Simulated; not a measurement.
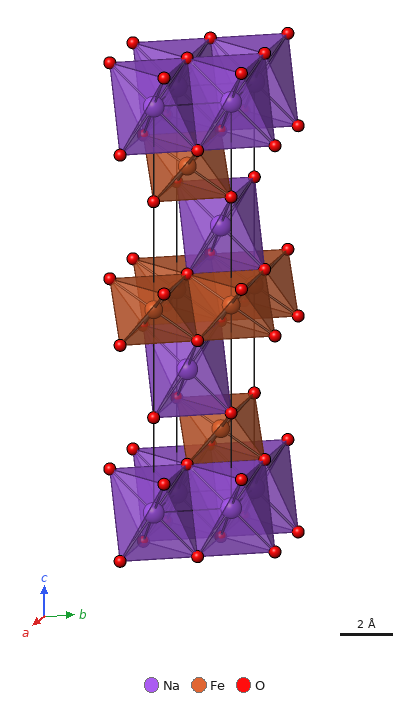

**Figure 1.** The structure (polyhedral view of the cell 3 times as large as that of the calculation, set on its symmetry axes, seen slightly off an axis; polyhedra are completed across the faces of the cell).

# Single-point calculation of NaFeO2

- system: NaFeO2 (R-3m, 4 atoms in the cell)
- method: DFT PBE+U, scalar-relativistic, plane waves, PAW, Ueff = 5.3 eV on Fe d, spin-polarised

The structure derives from an entry of the Crystallography Open Database. Figures and captions count atoms from 1; the log counts them from 0 in places.

### Input file
```yaml
crystal:
  lattice:
    - [1.5370525294, 0.8874176916, 5.4296750268]
    - [-1.5370525294, 0.8874176916, 5.4296750268]
    - [0.0, -1.7748353832, 5.4296750268]
  atoms:
    - { symbol: Na, position: [0.0, 0.0, 0.0] }
    - { symbol: Fe, position: [0.5, 0.5, 0.5], spin: 4.4 }
    - { symbol: O, position: [0.7658721617, 0.7658721617, 0.7658721617], spin: 0.33 }
    - { symbol: O, position: [0.2341278383, 0.2341278383, 0.2341278383], spin: 0.33 }
basis:
  ecutwfc: 420
kpoints:
  mp_grid: { grid: [12, 12, 12] }
  band_path:
    path:
      - [0.0, 0.0, 0.0]
      - [0.5, 0.5, 0.5]
      - [0.8155252479, 0.1844747521, 0.5]
      - [0.5, -0.1844747521, 0.1844747521]
      - [0.5, 0.0, 0.0]
      - [0.3422373761, -0.3422373761, 0.0]
      - [0.6577626239, 0.0, 0.3422373761]
      - [0.5, 0.0, 0.5]
      - [0.0, 0.5, 0.5]
    npoints: 1
hamiltonian:
  xc: pbe
  hubbard: { sites: [{ species: Fe, l: d, u_eff: 5.3 }] }
scf:
  occupations: { method: gaussian, width: 0.02 }
  n_extra_bands: 5
output:
  forces: true
  stress: true
  eigenvalues: true
  populations: true
  write_density: true
  write_potential: true
  elf: true
  volumetric_format: npy
magnetization:
  spin_polarized: true
```

Machine: 2 threads of Intel Xeon @ 2.50GHz (Skylake/Cascade Lake), 192 GiB of memory available, shared host.

Command:
```bash
dft run input.yaml --threads 2 --pin off --max-ram 5120MiB --backend cpu --events-out ev --progress --plain --runs-dir out
```

### Log
```
Warning: the band count 24 (scf.n_extra_bands) hosts the net moment |M| = 5.0600 μB (N_el = 37) but caps the reachable moment at 2·n_bands − N_el = 11.0000 μB, below the 26 bands that the automatic rule leaves for it — a moment growing past the seed, or the majority channel's smearing tail, pins there with fewer empty majority states than that count leaves; raise or omit scf.n_extra_bands unless the cap is intended
Warning: where an SCF of this run starts from atoms to list the orders of its open shells, Fe (site 1, from 0) starts with 4.00 μB on its 3d shell, in the place of the 4.40 μB that the deck gives it: its open shells can hold no more by Hund's first rule. To start from spheres of the given moment, type scf.initial_density.shell_occupations: []
basis.fft_grid_basis auto: the FFT boxes are laid along the combinations [[1, -1, 0], [0, 1, 0], [0, -1, 1]] of the cell's own vectors, 3.074, 5.712 and 3.074 Å long. The dense box has 24×40×24 points. Along the cell's own vectors, as sized, it would have 40×40×40, 2.78 times as many. Of the 12 symmetry operations that the crystal satisfies within crystal.symmetry.tolerance (time reversal apart; of a slab, those that keep its plane) the dense box along the cell's own vectors carries 12, and the one as laid loses 8 of those. basis.fft_grid_basis: typed keeps the cell's own vectors: state it where this run's energies or levels are differenced outside the engine with another run's, or held beside a run that keeps those vectors. Those combinations have planes normal to reciprocal vector 3, as the cell's own vectors have. Each planar average written beside output.write_density, output.write_potential has a row for each plane of the box: 24. The volumetric files lie along those combinations, not along the cell's own vectors: a cube or XSF file states them, and fields.json those of NumPy files.
Na: projections on atomic orbitals take those of the free atom [He] 2s2 2p6 3s1, of charge +0.00 (hamiltonian.pseudopotentials.projection_atoms); the dataset's partial waves leave at most 1.8e-8 of an orbital's norm unspanned inside its sphere
Fe: projections on atomic orbitals take those of the free atom [Ne] 3s2 3p6 3d6 4s2, of charge +0.00 (hamiltonian.pseudopotentials.projection_atoms); the dataset's partial waves leave at most 1.1e-6 of an orbital's norm unspanned inside its sphere
O: projections on atomic orbitals take those of the free atom [He] 2s2 2p4, of charge +0.00 (hamiltonian.pseudopotentials.projection_atoms); the dataset's partial waves leave at most 1.9e-8 of an orbital's norm unspanned inside its sphere
scf.n_extra_bands = 5 over 19 filled bands (N_el = 37.0): the run solves 24 bands
Engine: dft, x86_64-unknown-linux-gnu
Pseudopotentials: kind: paw
Pseudopotential: Na, paw, valence charge 9, recommended cutoff 420 eV (normal), Na.paw
Pseudopotential: Fe, paw, valence charge 16, recommended cutoff 420 eV (normal), Fe.paw
Pseudopotential: O, paw, valence charge 6, recommended cutoff 420 eV (normal), O.paw
Functional definition: PBE
  parameter kappa = 0.804
  parameter beta = 0.06672455060314922
  exchange = pbe_x(kappa = kappa, mu = beta*pi^2/3)
  correlation = pbe_c(beta = beta)
Crystal: 4 atoms, lattice volume = 44.437 Å³
Basis set: ecut = 420 eV, 853 PW (Γ), FFT grids on a1−a2, a2, −a2+a3, exchange–correlation on 48×80×48 points (8 copies of the dense FFT grid, shifted against one another)
Bands: 24, of which v1, the nominal top of the filled ones, is band 19 counted from 1 (18 counted from 0)
Symmetry: 12 space group operations
Space group: R-3m (ITA 166), of the structure as read, at distance tolerance 3.5e-5 Å
Magnetic group: BNS 166.97 (UNI 1327), of the structure as read, at distance tolerance 3.5e-5 Å
k-points: 189 of 1728
Non-local potential: Na, projectors of the file, l = 0: 3, l = 1: 2, l = 2: 1
Non-local potential: Fe, projectors of the file, l = 0: 3, l = 1: 2, l = 2: 3, l = 3: 1
Non-local potential: O, projectors of the file, l = 0: 2, l = 1: 2, l = 2: 1
PAW form: soft (Blöchl's): semilocal exchange-correlation on the pseudo side does not see the compensation charge
PAW one-centre angular grid: Na, 110 points (default); XC on 64 Gauss nodes
PAW one-centre angular grid: Fe, 590 points (default); XC on 64 Gauss nodes
PAW one-centre angular grid: O, 110 points (default); XC on 64 Gauss nodes
Initial density: superposition of atomic densities (chi_scale 0.1, normalization cell, long waves kept (reshape's long-wave potential 0.12 eV rms))
Starting moments: Σ|m| = 5.06 μB on 3 of 4 sites
Initial wavefunctions: pseudopotential atomic-orbital guess
Functional: x = pbe(κ = 0.804, μ = 0.2195149727645171), c = pbe(β = 0.06672455060314922)
SCF iter   1: F=—  HF=-7100.555624 eV  |F-HF|=—  |Δ(HF+E_count)|=         —  Δρ=4.82e-2 (↑4.82e-2 ↓4.15e-2)  dr2=2.23e0  dr2_m=2.54e-1  M=5.000 μB ∫|m|=5.000 μB  β_m=0.30  ethr=3.10e-3  ⟨swp⟩=5.2  Hψ=34089  notcnv=0
preconditioner: auto → none  [insulator: Δε(μ)=1.025 eV  Ē_g=16.295 eV  σ=0.020 eV  W_gap=1.00  n_scr=16 (ndim 8)  ℏωp=28.9 eV  f_vac=0.000  D(μ)=0.00/eV (n_scr^D=0)  ε∞_Penn≈4.2]
SCF iter   2: F=—  HF=-7100.146633 eV  |F-HF|=—  |Δ(HF+E_count)|=   4.09e-1  Δρ=2.66e-2 (↑2.54e-2 ↓2.66e-2)  dr2=5.18e-1  dr2_m=1.26e-1  M=5.000 μB ∫|m|=5.000 μB  β_m=0.30  ethr=3.10e-3  ⟨swp⟩=2.0  Hψ=18963  notcnv=0  defer=323
SCF iter   3: F=—  HF=-7100.210906 eV  |F-HF|=—  |Δ(HF+E_count)|=   6.43e-2  Δρ=1.50e-2 (↑1.24e-2 ↓1.50e-2)  dr2=7.52e-2  dr2_m=4.49e-2  M=5.000 μB ∫|m|=5.000 μB  β_m=0.30  ethr=1.40e-3  ⟨swp⟩=2.5  Hψ=16191  notcnv=0  defer=323
SCF iter   4: F=—  HF=-7100.302942 eV  |F-HF|=—  |Δ(HF+E_count)|=   9.20e-2  Δρ=1.28e-2 (↑6.33e-3 ↓1.28e-2)  dr2=3.20e-2  dr2_m=3.01e-2  M=5.000 μB ∫|m|=5.000 μB  β_m=0.30  ethr=2.03e-4  ⟨swp⟩=2.4  Hψ=16109  notcnv=0  defer=323
SCF iter   5: F=—  HF=-7100.352870 eV  |F-HF|=—  |Δ(HF+E_count)|=   4.99e-2  Δρ=7.42e-3 (↑4.70e-3 ↓7.42e-3)  dr2=3.01e-3  dr2_m=1.38e-2  M=5.000 μB ∫|m|=5.000 μB  β_m=0.30  ethr=8.66e-5  ⟨swp⟩=2.4  Hψ=14117  notcnv=0  defer=323
SCF iter   6: F=—  HF=-7100.377365 eV  |F-HF|=—  |Δ(HF+E_count)|=   2.45e-2  Δρ=4.54e-3 (↑4.18e-3 ↓4.54e-3)  dr2=1.85e-4  dr2_m=7.68e-3  M=5.000 μB ∫|m|=5.000 μB  β_m=0.30  ethr=8.13e-6  ⟨swp⟩=2.0  Hψ=16885  notcnv=0  defer=320
SCF iter   7: F=—  HF=-7100.389540 eV  |F-HF|=—  |Δ(HF+E_count)|=   1.22e-2  Δρ=3.23e-3 (↑3.09e-3 ↓3.23e-3)  dr2=3.41e-5  dr2_m=4.04e-3  M=5.000 μB ∫|m|=5.000 μB  β_m=0.30  ethr=4.99e-7  ⟨swp⟩=2.0  Hψ=17650  notcnv=0  defer=319
Mixer restart at iter 7: flushing history
spin-set hold released at iteration 7 (site moments contracting): the magnetisation degrees of freedom join the quasi-Newton model from the next iteration; the mixer history was flushed
SCF iter   8: F=—  HF=-7100.396301 eV  |F-HF|=—  |Δ(HF+E_count)|=   6.76e-3  Δρ=2.36e-3 (↑2.23e-3 ↓2.36e-3)  dr2=9.15e-5  dr2_m=2.11e-3  M=5.000 μB ∫|m|=5.000 μB  β_m=0.65  ethr=9.22e-8  ⟨swp⟩=2.3  Hψ=17085  notcnv=0  defer=316
SCF iter   9: F=—  HF=-7100.405640 eV  |F-HF|=—  |Δ(HF+E_count)|=   9.34e-3  Δρ=1.23e-3 (↑1.23e-3 ↓1.22e-3)  dr2=2.39e-3  dr2_m=2.77e-5  M=5.000 μB ∫|m|=5.001 μB  β_m=0.52  ethr=9.22e-8  ⟨swp⟩=3.0  Hψ=23183  notcnv=0  defer=313
SCF iter  10: F=—  HF=-7100.405321 eV  |F-HF|=—  |Δ(HF+E_count)|=   3.19e-4  Δρ=1.32e-3 (↑1.49e-4 ↓1.32e-3)  dr2=6.22e-4  dr2_m=2.09e-4  M=5.000 μB ∫|m|=5.001 μB  β_m=0.61  ethr=9.22e-8  ⟨swp⟩=2.8  Hψ=20526  notcnv=0  defer=313
SCF iter  11: F=—  HF=-7100.405371 eV  |F-HF|=—  |Δ(HF+E_count)|=   5.04e-5  Δρ=5.69e-4 (↑3.82e-5 ↓5.69e-4)  dr2=1.25e-4  dr2_m=3.40e-5  M=5.000 μB ∫|m|=5.001 μB  β_m=0.80  ethr=9.22e-8  ⟨swp⟩=2.0  Hψ=16068  notcnv=0  defer=311
SCF iter  12: F=—  HF=-7100.405375 eV  |F-HF|=—  |Δ(HF+E_count)|=   3.41e-6  Δρ=1.22e-4 (↑4.17e-5 ↓1.22e-4)  dr2=1.07e-5  dr2_m=1.97e-6  M=5.000 μB ∫|m|=5.001 μB  β_m=0.63  ethr=9.22e-8  ⟨swp⟩=2.0  Hψ=15200  notcnv=0  defer=311
SCF iter  13: F=—  HF=-7100.405373 eV  |F-HF|=—  |Δ(HF+E_count)|=   1.58e-6  Δρ=1.49e-5 (↑5.41e-6 ↓1.49e-5)  dr2=1.12e-7  dr2_m=2.79e-8  M=5.000 μB ∫|m|=5.001 μB  β_m=0.57  ethr=2.90e-8  ⟨swp⟩=2.0  Hψ=11969  notcnv=0  defer=311
iter 14 met the thresholds in force, and the SCF goes on: an eigenvalue changes by 0.14 meV, over its tolerance of 0.07 meV (output.eigenvalues, Limitations)
SCF iter  14: F=-7100.405373 eV  HF=-7100.405373 eV  |F-HF|=5.23e-10  |Δ(HF+E_count)|=   2.31e-9  Δρ=2.79e-6 (↑2.21e-6 ↓2.79e-6)  dr2=1.69e-9  dr2_m=2.20e-9  M=5.000 μB ∫|m|=5.001 μB  β_m=0.64  ethr=2.70e-10  ⟨swp⟩=10.6  Hψ=55620  notcnv=0
SCF iter  15: F=-7100.405373 eV  HF=-7100.405373 eV  |F-HF|=2.24e-10  |Δ(HF+E_count)|=   1.67e-9  Δρ=1.49e-6 (↑7.54e-7 ↓1.49e-6)  dr2=3.56e-10  dr2_m=4.87e-10  M=5.000 μB ∫|m|=5.001 μB  ethr=4.58e-12  ⟨swp⟩=4.0  Hψ=44093  notcnv=0
SCF 1 converged in 15 iterations: F = -7100.405373 eV  dr2 = 3.56e-10
  greatest PAW one-centre occupation: 1.002 electrons in one spin orbital (limit 2), on the Fe atom at site 1 (counted from 0), in its partial waves of l = 1
```

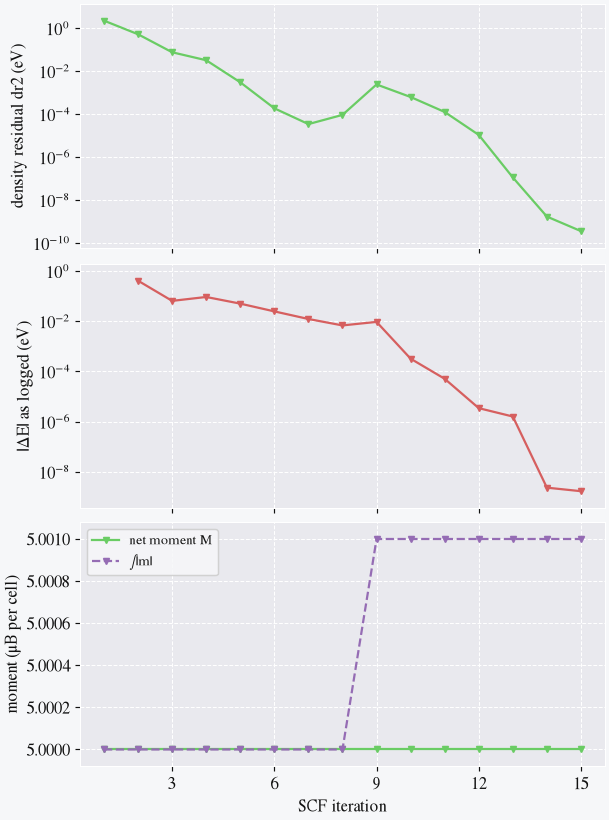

**Figure 2.** Convergence of the self-consistent field: density residual dr2, size of the energy change and magnetic moment against the SCF iteration. The residual falls unevenly and jumps up by a factor of two or more 2 times on the way down. The net moment stays at 5.0 μB per cell.

```
NSCF: frozen V_eff on 9 k-points
SCF converged after 15 iterations
an eigenvalue changed by more than its tolerance at an iteration that met the thresholds in force, so the SCF went on 1 time: the last check found none over its tolerance
Magnetization: 5.0000 μB (21.0000 up, 16.0000 down)
Absolute magnetization: 5.0007 μB (∫|ρ↑−ρ↓|, with the PAW one-centre terms)
Spin contamination: 0.0035 ħ² per cell (⟨S²⟩ above its minimum at these occupations)
Per-site moments (μB) at R_I (Å): [(0.007683867206194565, 0.9901177217034451), (4.001738887618849, 0.8610852950389785), (0.30218122776054096, 0.8610852950389788), (0.3021812277605409, 0.8610852950389785)]
Free energy (F): -7100.405373 eV
Harris-Foulkes:  -7100.405373 eV  (|F-HF|=2.24e-10)
Internal energy: -7100.405373 eV  (E = F + TS)
E sigma→0 (E₀):  -7100.405373 eV
Fermi energy:    9.161946 eV
--- Per-component energies (eV) ---
  E_band       = -565.561804
  E_kinetic    = 804.094467
  E_local      = -4587.909733  (includes V_loc(G=0)·N_el)
  E_nonlocal   = 436.433751
  E_hartree    = 1793.609522
  E_xc         = -301.857467
  E_vxc        = -386.670941  (∫ρ·V_xc dr)
  E_hubbard    = 1.637957  (on-site DFT+U / exact-exchange correction)
  E_vhub       = -12.050951  (the Hubbard potential's part of the band-sum identity)
  E_paw        = -1944.838693  (= ΣΔE_a)
  E_vpaw       = -406.682296  (= ΣTr[D̂ρ^β])
  E_aug_tail   = 0.005314  (compensation charges beyond the density's cutoff)
  E_ewald      = -3301.580492
  E_smearing   = -0.000000  (= −TS)
  E_closure    = 0.000000  (closes the sum)
  Σ components = -7100.405373   (vs F -7100.405373, Δ=0.00e0)
--- Forces (eV/Å), atoms counted from 1 ---
  atom   1  Na     0.00000000     0.00000000     0.00000000
  atom   2  Fe    -0.00000000     0.00000000     0.00000000
  atom   3  O     -0.00000000    -0.00000000     0.00092654
  atom   4  O     -0.00000000     0.00000000    -0.00092654
  max |Σ_I F_I| component: 3.61e-19 eV/Å
--- Stress (GPa, compression-positive) ---
        0.024323       0.000000       0.000000
        0.000000       0.024323      -0.000000
        0.000000      -0.000000      -0.005343
  P = ⅓ Tr σ = 0.0144 GPa (0.144 kbar)
--- Band table (eV; the first three rows and the last of 378) ---
  k-point 0 ↑: bands = ["-83.1796", "-49.1800", "-49.0858", "-49.0858", "-41.6504", "-13.6176", "-13.5097", "-13.5097", "-9.7981", "-8.4806", "0.0611", "0.3026", "0.3026", "1.1017", "1.1017", "4.7352", "6.9538", "7.0806", "7.0806", "8.1401", "8.1401", "11.5752", "15.3493", "17.5840"]
  k-point 1 ↑: bands = ["-83.1793", "-49.1797", "-49.0880", "-49.0864", "-41.6492", "-13.6123", "-13.5252", "-13.5125", "-9.7344", "-8.5025", "0.1151", "0.3262", "0.3503", "1.0825", "1.0879", "4.7290", "6.7863", "6.9901", "7.0343", "7.8981", "8.1096", "11.9526", "15.6483", "17.6369"]
  k-point 2 ↑: bands = ["-83.1786", "-49.1789", "-49.0939", "-49.0878", "-41.6459", "-13.5977", "-13.5665", "-13.5202", "-9.5588", "-8.5578", "0.2290", "0.4086", "0.4752", "1.0433", "1.0640", "4.6829", "6.2195", "6.8787", "7.0601", "7.2794", "8.0526", "12.8537", "16.3552", "17.7987"]
  k-point 188 ↓: bands = ["-78.1545", "-44.2585", "-44.1793", "-44.1793", "-41.6436", "-13.6152", "-13.5033", "-13.5033", "-9.0895", "-8.1627", "4.5293", "5.4736", "5.4736", "6.2002", "7.5465", "7.5465", "10.3842", "10.3842", "10.8913", "11.6248", "11.6248", "14.3568", "14.4776", "17.9365"]
Occupation matrices written to [file]
--- Löwdin populations: 4 sites ---
  site symbol       q [e]    m [muB]
     0     Na      8.2854     0.0107
     1     Fe     14.3691     4.1498
     2      O      7.0674     0.4078
     3      O      7.0674     0.4078
  spilling = 0.005696 (of n_electrons = 37.000000)
```

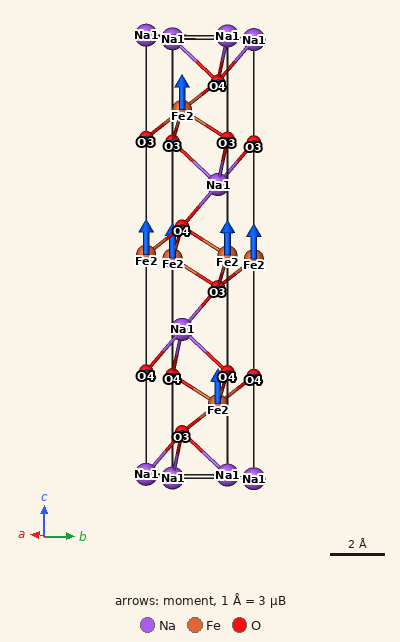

**Figure 3.** Magnetic moments of the sites as blue arrows (ball-and-stick view of the cell 3 times as large as that of the calculation, set on its symmetry axes, seen at an oblique angle; atoms are numbered from 1 in the order of the input); small moments hardly show. The run is collinear, so the axis drawn is arbitrary. Site moments: Fe2 (4.00 μB); O3, O4 (0.30 μB). They are counted near the atoms and needn't add up to the moment of the cell.

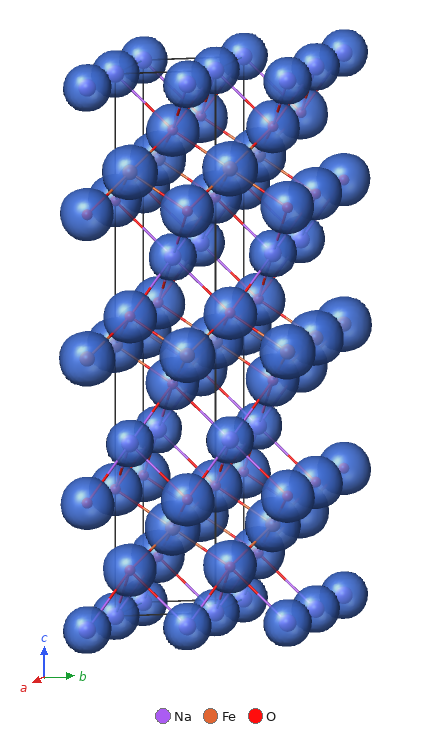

**Figure 4.** Isosurface of the valence charge density (pseudo) at 0.8 e/Å³ (blue), seen slightly off an axis. Sticks mark near contacts. The outline is the cell set on symmetry axes. At this value the density breaks into separate islands; it holds about 80 % of the electrons treated as valence (semicore included). It is pinched off along the Fe–O (2.09 Å) and Na–O (2.40 Å) contacts. On the grid the lowest density along these lines, outside the cores, is 0.51 e/Å³ (Fe–O, 2.09 Å) and 0.13 e/Å³ (Na–O, 2.40 Å). Core electrons are frozen (PAW), so the fields are smoothed inside the atomic spheres.

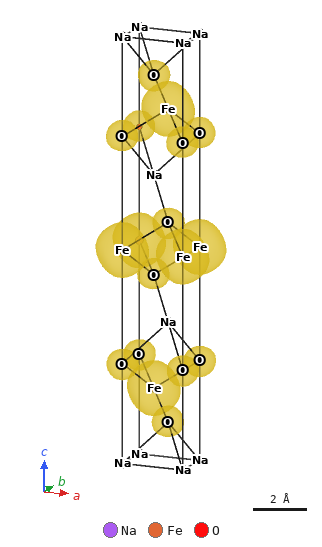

**Figure 5.** Isosurfaces of the magnetisation density (up minus down) at +0.1 (yellow) and −0.1 e/Å³ (cyan), seen slightly off an axis. Sticks mark near contacts. The outline is the cell set on symmetry axes. The cell of the calculation (4 atoms) carries 5.0 μB net. Only one sign reaches the isovalue.

### Results in brief

- outcome: converged
- space group (tolerance 0.01 Å): R-3m (166)
- electrons treated: 37
- free energy: −7100.4054 eV
- Fermi energy: 9.162 eV
- gap on the k-point mesh: 1.93 eV
- gap on the band path: 1.93 eV
- net moment of the cell: 5.00 μB
- integrated absolute moment: 5.00 μB
- pressure: 0.01 GPa
- largest force (length of the vector): 0.001 eV/Å
- wall time: 43 s (CPU time 78 s)
- peak memory: 0.74 GiB

The electronic state found may not be the lowest one.
